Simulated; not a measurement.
# Relaxation around an O vacancy in B₂O₃

An O vacancy in B₂O₃, a crystal with space group Cmc2₁: charge state +1, in a supercell of 79 atoms whose total spin moment was set to 1 μB. The atoms were relaxed with PBEsol.

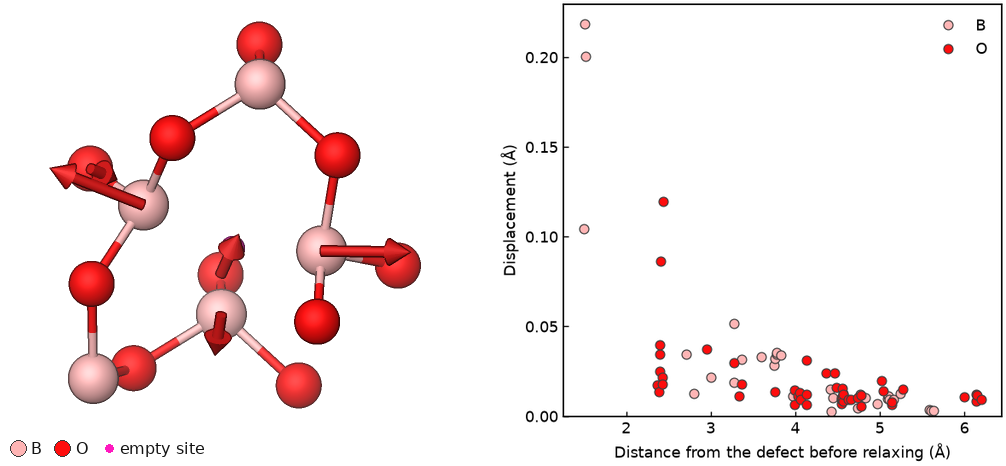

Left: the surroundings of the defect before relaxing, with arrows 7 times as long as the displacements. Right: how far each atom moves.

The nearest neighbours of the empty site are three B. Their distance from it grows from 1.51 to 1.68 Å on average. The largest displacement is 0.22 Å; beyond 4.1 Å, half the shortest distance between a defect and its periodic image, no atom moves by more than 0.03 Å.

The run (relaxation of atoms, PBEsol, spin-polarised, B32O47, 79 atoms, charge +1, k-mesh 1×1×1, cutoff 420 eV) took 2.8 min on 2 threads of Arm Neoverse V2, shared host.
